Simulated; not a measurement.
# Vibrational modes of K₂Se

K₂Se in the cubic space group Fm3̄m. Drawn are two of the zone-centre modes. The arrows give direction and relative size of each atom's displacement. Modes computed with LDA by linear response (a plane-wave cutoff of 1061 eV and 6 × 6 × 6 k-points).

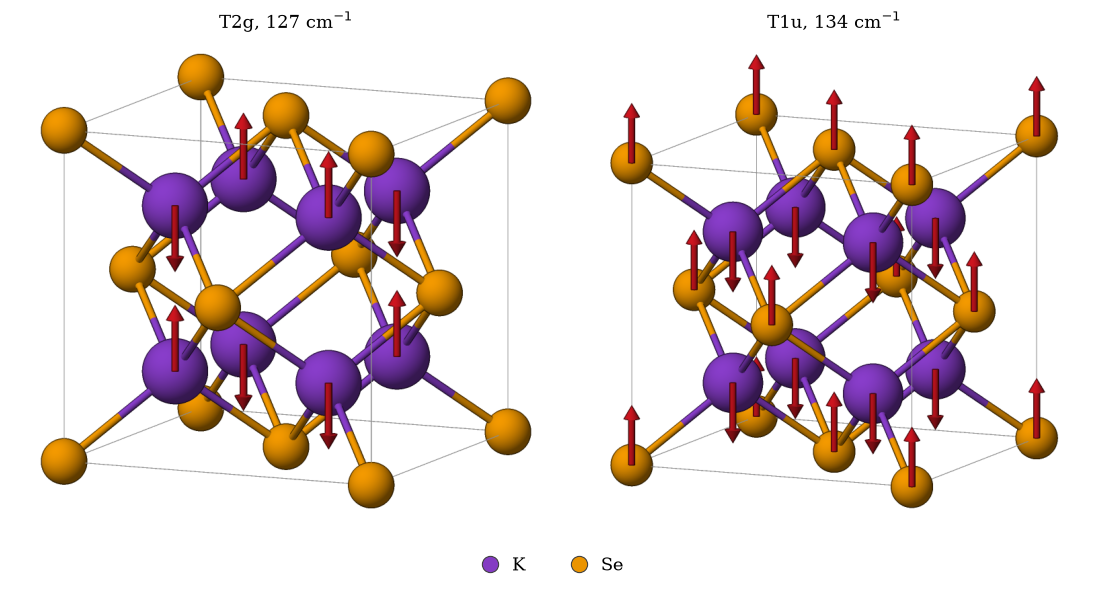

- The T2g mode at 127 cm⁻¹ is threefold, so the motion can also point elsewhere; in it only K atoms move. It absorbs no infrared light.
- The T1u mode at 134 cm⁻¹ is threefold, so the motion can also point elsewhere; in it K has 50 % of the kinetic energy. It absorbs infrared light.
- The electric field that a polar vibration sets up near the zone centre splits off a longitudinal mode at a higher frequency, which isn't drawn here.

Run time: 86 s on 4 threads of Arm Neoverse V1, shared host (DFPT phonons, LDA, K2Se, 3 atoms, k-mesh 6×6×6, cutoff 1061.2 eV).
